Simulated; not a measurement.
**Run report: Ti₆Ge₅, geometry relaxation (part 1 of 3)**

The run: geometry relaxation of Ti₆Ge₅ (22 atoms in the cell). Method and program: DFT, PBE, plane-wave PAW, default files, scalar-relativistic, no spin polarisation.

It belongs to a series of runs on one base structure; here: z stretched by -1 %, ions relaxed.

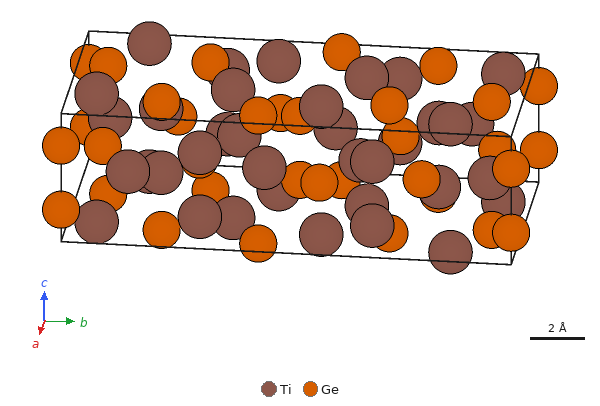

Fig. 1: The structure as given in the input (spheres-only view of the cell 2 times as large as that of the calculation, set on its symmetry axes, seen at an oblique angle). An atom can appear more than once, as a periodic image.

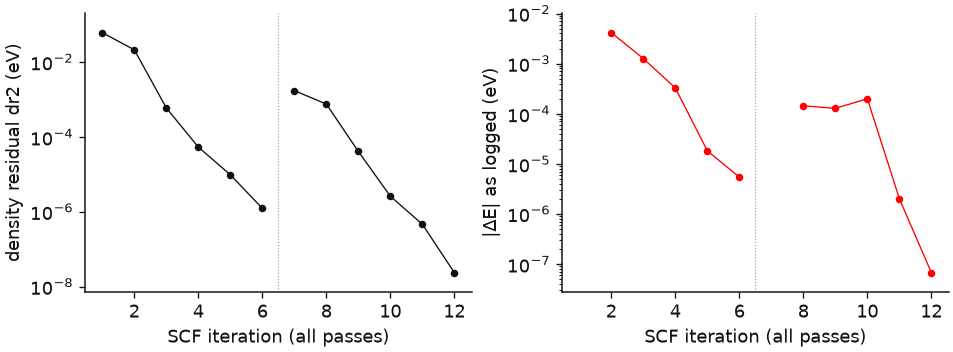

Fig. 2: Convergence of the self-consistent field: density residual dr2 and size of the energy change against the SCF iteration. The dotted lines part the SCF passes of the relaxation: geometry steps, rejected trials and re-solves on a re-selected basis. The passes take 6 and 6 iterations.

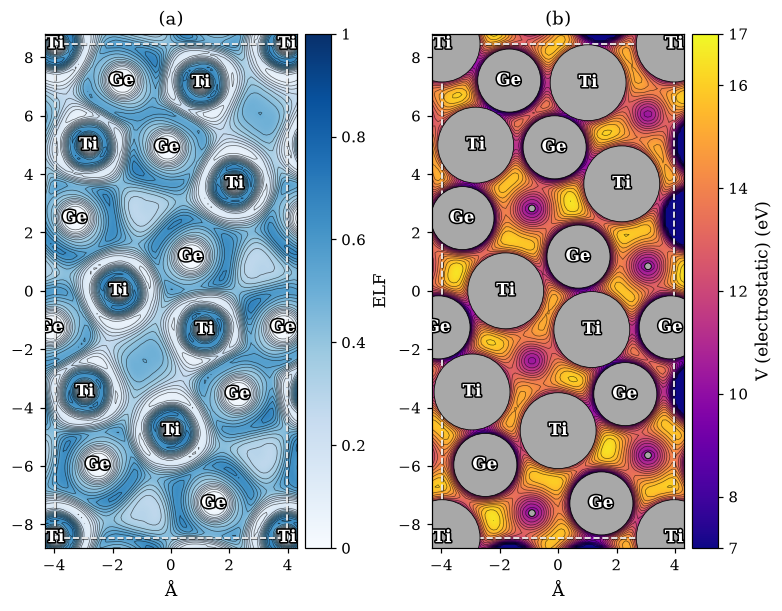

Fig. 3: (a) electron localisation function; (b) electrostatic potential energy of an electron on the (001) plane of the conventional cell. Grey discs, where drawn, cover atomic cores. Atoms in the plane: Ti and Ge. Ti–Ge (2.49 Å): the ELF is about 0.40 at the midpoint (no localised pair between them). Ti–Ge (2.54 Å): the ELF is about 0.35 at the midpoint (no localised pair between them). Ti–Ge (2.62 Å): the ELF is about 0.30 at the midpoint; no localised pair between them. Ti–Ge (2.70 Å): the ELF is about 0.40 at the midpoint (no shared electron pair). The strong features right at Ti lie inside the PAW spheres (semicore, d or f shells) and say nothing about bonding. Outside the cores the potential energy rises away from the atoms and is highest about 1.9 Å from the nearest atoms; outside the discs it spans about 9 eV, and its zero is arbitrary. In a PAW calculation such maps are meaningful between the atoms, not at the nuclei.

These pictures come from the run below.

Input file:
```yaml
crystal:
  lattice:
    - [-3.977, 8.4575, 2.590335]
    - [3.977, -8.4575, 2.590335]
    - [3.977, 8.4575, -2.590335]
  atoms:
    - { symbol: Ti, position: [0.1416525783, 0.1126398975, 0.2542924758] }
    - { symbol: Ti, position: [0.8583474217, 0.8873601025, 0.7457075242] }
    - { symbol: Ti, position: [0.6416525783, 0.3873601025, 0.0290126809] }
    - { symbol: Ti, position: [0.3583474217, 0.6126398975, 0.9709873191] }
    - { symbol: Ti, position: [0.4368923702, 0.2422657721, 0.6791581423] }
    - { symbol: Ti, position: [0.5631076298, 0.7577342279, 0.3208418577] }
    - { symbol: Ti, position: [0.9368923702, 0.2577342279, 0.1946265982] }
    - { symbol: Ti, position: [0.0631076298, 0.7422657721, 0.8053734018] }
    - { symbol: Ti, position: [0.0585080923, 0.75, 0.3085080923] }
    - { symbol: Ti, position: [0.4414919077, 0.75, 0.6914919077] }
    - { symbol: Ti, position: [0.9414919077, 0.25, 0.6914919077] }
    - { symbol: Ti, position: [0.5585080923, 0.25, 0.3085080923] }
    - { symbol: Ge, position: [0.2888587185, 0.2991627169, 0.5880214353] }
    - { symbol: Ge, position: [0.7111412815, 0.7008372831, 0.4119785647] }
    - { symbol: Ge, position: [0.7888587185, 0.2008372831, 0.9896960016] }
    - { symbol: Ge, position: [0.2111412815, 0.7991627169, 0.0103039984] }
    - { symbol: Ge, position: [0.0678732609, 0.4025000455, 0.4703733064] }
    - { symbol: Ge, position: [0.9321267391, 0.5974999545, 0.5296266936] }
    - { symbol: Ge, position: [0.5678732609, 0.0974999545, 0.6653732154] }
    - { symbol: Ge, position: [0.4321267391, 0.9025000455, 0.3346267846] }
    - { symbol: Ge, position: [0.75, 0.75, 0.0] }
    - { symbol: Ge, position: [0.25, 0.25, 0.0] }
kpoints:
  mp_grid: { grid: [8, 8, 8] }
scf:
  occupations: { method: fermi_dirac, width: 0.05 }
hamiltonian:
  xc: pbe
  pseudopotentials: { kind: paw }
output:
  forces: true
  stress: true
  populations: true
  efg:
    quadrupole_moments_barn: { Ti: 0.247, Ge: -0.196 }
    contact_densities: true
  write_density: true
  write_potential: true
  elf: true
  volumetric_format: npy
relax:
  f_tol: 0.02
  max_steps: 60
```

Run as:
```bash
dft run input.yaml --threads 4 --pin off --max-ram 8192MiB --backend cpu --events-out ev --progress --plain --runs-dir out
```

The program's output:
```
Warning: output.stress: scf.convergence.dr2_threshold = 1e-7 eV (the SCF's general default) is looser than the 2.2e-9 eV advised for a printed stress (1e-10 eV for each atom of the cell: 22). What an SCF threshold leaves in a stress goes as its square root, and in the free energy as the threshold itself, and one threshold admits the most on a small cell: of the crystals measured, under no hybrid functional and no lock of the moments, on runs that ended without the residual-converged pass, on stresses that held no estimate of that error, the worst erred by over 100 MPa in a component at 1e-7 eV an atom and by under 5 at 1e-10. Every solve of this run answers to scf.convergence.dr2_threshold, and the tensor of one is reported: a single SCF on the reported geometry and on this run's grids (its basis.xc_grid and basis.ecutrho_ratio typed), with scf.convergence.dr2_threshold at 2.2e-9 eV or tighter, prints it and tightens no other solve. Else set scf.convergence.dr2_threshold to 2.2e-9 eV or tighter. The threshold is an SCF's pass mark: one that does not reach it within its budget of iterations ends unconverged, or closes short of it on a stop that the run arms, and scf.convergence.dr2_threshold's page says what that costs each kind of run
basis.fft_grid_basis auto: the FFT boxes are laid along the combinations [[1, 1, 0], [0, 1, 0], [0, 1, 1]] of the cell's own vectors, 5.181, 9.698 and 7.954 Å long. The dense box has 36×72×54 points. Along the cell's own vectors, as sized, it would have 72×72×72, 2.67 times as many. Of the 8 symmetry operations that the crystal satisfies within crystal.symmetry.tolerance (time reversal apart; of a slab, those that keep its plane) the dense box along the cell's own vectors carries 8, and the one as laid loses 6 of those. basis.fft_grid_basis: typed keeps the cell's own vectors: state it where this run's energies or levels are differenced outside the engine with another run's, or held beside a run that keeps those vectors. Those combinations have planes normal to reciprocal vector 3, as the cell's own vectors have. Each planar average written beside output.write_density, output.write_potential has a row for each plane of the box: 54. The volumetric files lie along those combinations, not along the cell's own vectors: a cube or XSF file states them, and fields.json those of NumPy files.
Engine: dft, aarch64-unknown-linux-gnu
Pseudopotentials: kind: paw
Pseudopotential: Ti, paw, valence charge 12, recommended cutoff 420 eV (normal), Ti.paw
Pseudopotential: Ge, paw, valence charge 14, recommended cutoff 420 eV (normal), Ge.paw
Functional definition: PBE
  parameter kappa = 0.804
  parameter beta = 0.06672455060314922
  exchange = pbe_x(kappa = kappa, mu = beta*pi^2/3)
  correlation = pbe_c(beta = beta)
Crystal: 22 atoms, lattice volume = 348.509 Å³
Basis set: ecut = 420 eV, 6801 PW (Γ), FFT grids on a1+a2, a2, a2+a3, exchange–correlation on 72×144×108 points (8 copies of the dense FFT grid, shifted against one another)
Bands: 171, of which v1, the nominal top of the filled ones, is band 142 counted from 1 (141 counted from 0)
Symmetry: 8 space group operations
Space group: Ibam (ITA 72), of the structure as read, at distance tolerance 7.0e-5 Å
k-points: 95 of 512
Non-local potential: Ti, projectors of the file, l = 0: 3, l = 1: 2, l = 2: 3, l = 3: 1
Non-local potential: Ge, projectors of the file, l = 0: 2, l = 1: 2, l = 2: 3, l = 3: 1
PAW form: soft (Blöchl's): semilocal exchange-correlation on the pseudo side does not see the compensation charge
PAW one-centre angular grid: Ti, 590 points (default); XC on 64 Gauss nodes
PAW one-centre angular grid: Ge, 590 points (default); XC on 64 Gauss nodes
Initial density: superposition of atomic densities (neutral atoms: chi_scale 0, normalization atom), corrected by the library's trained network
Initial wavefunctions: pseudopotential atomic-orbital guess
Functional: x = pbe(κ = 0.804, μ = 0.2195149727645171), c = pbe(β = 0.06672455060314922)
SCF iter   1: F=—  HF=-72960.592680 eV  |F-HF|=—  |Δ(HF+E_count)|=         —  Δρ=3.61e-3  dr2=6.14e-2  ethr=1.77e-3  ⟨swp⟩=5.9  Hψ=62564  notcnv=0  defer=126
preconditioner: auto → Kerker (q_TF=auto, 2.637 Å⁻¹)  [metal: Δε(μ)=0.000 eV  Ē_g=16.027 eV  σ=0.050 eV  W_gap=0.00  n_scr=98 (ndim 8)  ℏωp=27.3 eV  f_vac=0.000  D(μ)=19.77/eV (n_scr^D=186)]
SCF iter   2: F=—  HF=-72960.588525 eV  |F-HF|=—  |Δ(HF+E_count)|=   4.15e-3  Δρ=2.03e-3  dr2=2.13e-2  ethr=2.16e-5  ⟨swp⟩=1.0  Hψ=18716  notcnv=0  defer=257
SCF iter   3: F=—  HF=-72960.587268 eV  |F-HF|=—  |Δ(HF+E_count)|=   1.26e-3  Δρ=3.28e-4  dr2=5.95e-4  ethr=7.51e-6  ⟨swp⟩=2.0  Hψ=19037  notcnv=0  defer=257
SCF iter   4: F=—  HF=-72960.586942 eV  |F-HF|=—  |Δ(HF+E_count)|=   3.26e-4  Δρ=1.05e-4  dr2=5.35e-5  ethr=2.09e-7  ⟨swp⟩=2.0  Hψ=23542  notcnv=0  defer=257
SCF iter   5: F=—  HF=-72960.586924 eV  |F-HF|=—  |Δ(HF+E_count)|=   1.82e-5  Δρ=4.59e-5  dr2=9.76e-6  ethr=1.88e-8  ⟨swp⟩=2.0  Hψ=24530  notcnv=0  defer=257
SCF iter   6: F=-72960.586918 eV  HF=-72960.586919 eV  |F-HF|=6.24e-7  |Δ(HF+E_count)|=   5.43e-6  Δρ=1.55e-5  dr2=1.23e-6  ethr=3.44e-9  ⟨swp⟩=8.2  Hψ=117791  notcnv=0
SCF 1 converged in 6 iterations: F = -72960.586918 eV  dr2 = 1.23e-6
  greatest PAW one-centre occupation: 0.999 electrons in one spin orbital (limit 2), on the Ti atom at site 7 (counted from 0), in its partial waves of l = 0
relax step   1: F+E_penalty+E_count = -72960.58691805 eV  Δ(F+E_penalty+E_count) = +0.000e0 eV  max|allowed force component| = 4.827e-2 eV/Å  Δτ_max = 0.0000 Å  (6 SCF iters, dr2 threshold 1.00e-5 eV, accepted)
Initial density: handed on by an earlier stage of this run
Initial wavefunctions: those handed on with the density
iter 1 solved again at ethr=6.07e-7 eV; its pass at ethr=3.10e-3 eV (dr2=1.72e-3 eV) is discarded
SCF iter   1: F=—  HF=-72960.587983 eV  |F-HF|=—  |Δ(HF+E_count)|=         —  Δρ=4.33e-4  dr2=1.73e-3  ethr=6.07e-7  ⟨swp⟩=1.0  Hψ=38194  notcnv=0  defer=618
preconditioner: auto → Kerker (q_TF=auto, 2.637 Å⁻¹)  [metal: Δε(μ)=0.001 eV  Ē_g=16.008 eV  σ=0.050 eV  W_gap=0.01  n_scr=98 (ndim 8)  ℏωp=27.3 eV  f_vac=0.000  D(μ)=20.06/eV (n_scr^D=186)]
SCF iter   2: F=—  HF=-72960.587839 eV  |F-HF|=—  |Δ(HF+E_count)|=   1.44e-4  Δρ=2.51e-4  dr2=7.57e-4  ethr=6.07e-7  ⟨swp⟩=1.0  Hψ=15498  notcnv=0  defer=618
SCF iter   3: F=—  HF=-72960.587711 eV  |F-HF|=—  |Δ(HF+E_count)|=   1.28e-4  Δρ=4.94e-5  dr2=4.09e-5  ethr=2.66e-7  ⟨swp⟩=2.0  Hψ=18900  notcnv=0  defer=618
SCF iter   4: F=—  HF=-72960.587512 eV  |F-HF|=—  |Δ(HF+E_count)|=   1.99e-4  Δρ=2.28e-5  dr2=2.60e-6  ethr=1.44e-8  ⟨swp⟩=2.0  Hψ=24542  notcnv=0  defer=618
SCF iter   5: F=—  HF=-72960.587510 eV  |F-HF|=—  |Δ(HF+E_count)|=   2.02e-6  Δρ=8.62e-6  dr2=4.63e-7  ethr=9.16e-10  ⟨swp⟩=2.0  Hψ=24465  notcnv=0  defer=618
SCF iter   6: F=-72960.587510 eV  HF=-72960.587510 eV  |F-HF|=9.62e-9  |Δ(HF+E_count)|=   6.71e-8  Δρ=2.49e-6  dr2=2.35e-8  ethr=3.52e-11  ⟨swp⟩=7.6  Hψ=84323  notcnv=0
SCF 2 converged in 6 iterations: F = -72960.587510 eV  dr2 = 2.35e-8
relax step   2: F+E_penalty+E_count = -72960.58751003 eV  Δ(F+E_penalty+E_count) = -5.920e-4 eV  max|allowed force component| = 9.551e-3 eV/Å  Δτ_max = 0.0048 Å  (6 SCF iters, accepted)
NSCF: frozen V_eff on 95 k-points
the band table was solved once a step of the walk had ended and its energy, with any forces and stress, was formed, with the checks that follow a solve (57762 applications of the Hamiltonian). They found nothing against the state; the energy, forces and stress were not computed again (output.eigenvalues in the input reference)
SCF converged after 6 iterations
Free energy (F): -72960.587510 eV
Harris-Foulkes:  -72960.587510 eV  (|F-HF|=9.62e-9)
Internal energy: -72960.429621 eV  (E = F + TS)
E sigma→0 (E₀):  -72960.508566 eV
Entropy (-TS):   -0.157889 eV (-7.177 meV/atom)
Fermi energy:    14.188557 eV
--- Per-component energies (eV) ---
  E_band       = -2450.055578
  E_kinetic    = 4412.401841
  E_local      = -29637.723654  (includes V_loc(G=0)·N_el)
  E_nonlocal   = 4287.217025
  E_hartree    = 12906.273156
  E_xc         = -1945.409297
  E_vxc        = -2137.231694  (∫ρ·V_xc dr)
  E_paw        = -32774.491308  (= ΣΔE_a)
  E_vpaw       = -5187.266992  (= ΣTr[D̂ρ^β])
  E_aug_tail   = 0.004494  (compensation charges beyond the density's cutoff)
  E_ewald      = -30208.701879
  E_smearing   = -0.157889  (= −TS)
  E_closure    = -0.000000  (closes the sum)
  Σ components = -72960.587510   (vs F -72960.587510, Δ=0.00e0)
--- Forces (eV/Å), atoms counted from 1 ---
  atom   1  Ti    -0.00817938     0.00560042     0.00000000
  atom   2  Ti     0.00817938    -0.00560042    -0.00000000
  atom   3  Ti     0.00817938     0.00560042    -0.00000000
  atom   4  Ti    -0.00817938    -0.00560042     0.00000000
  atom   5  Ti     0.00955089     0.00112058     0.00000000
  atom   6  Ti    -0.00955089    -0.00112058    -0.00000000
  atom   7  Ti    -0.00955089     0.00112058    -0.00000000
  atom   8  Ti     0.00955089    -0.00112058     0.00000000
  atom   9  Ti    -0.00000000    -0.00539774    -0.00000000
  atom  10  Ti     0.00000000     0.00539774    -0.00000000
  atom  11  Ti     0.00000000     0.00539774     0.00000000
  atom  12  Ti     0.00000000    -0.00539774     0.00000000
  atom  13  Ge     0.00387991    -0.00368495    -0.00000000
  atom  14  Ge    -0.00387991     0.00368495     0.00000000
  atom  15  Ge    -0.00387991    -0.00368495    -0.00000000
  atom  16  Ge     0.00387991     0.00368495     0.00000000
  atom  17  Ge     0.00410184     0.00845827    -0.00000000
  atom  18  Ge    -0.00410184    -0.00845827     0.00000000
  atom  19  Ge    -0.00410184     0.00845827     0.00000000
  atom  20  Ge     0.00410184    -0.00845827    -0.00000000
  atom  21  Ge     0.00000000     0.00000000    -0.00000000
  atom  22  Ge    -0.00000000     0.00000000     0.00000000
  max |Σ_I F_I| component: 1.73e-18 eV/Å
--- Stress (GPa, compression-positive) ---
        1.458616       0.000000      -0.000000
        0.000000       1.785361      -0.000000
       -0.000000      -0.000000       2.977989
  P = ⅓ Tr σ = 2.0740 GPa (20.740 kbar)
```

Timing: the run behind this (22 atoms in its input) needed 4.3 min of wall time on 4 threads of Arm Neoverse V2, with a peak memory of 4.8 GiB. The host was shared, and the program was a development build.
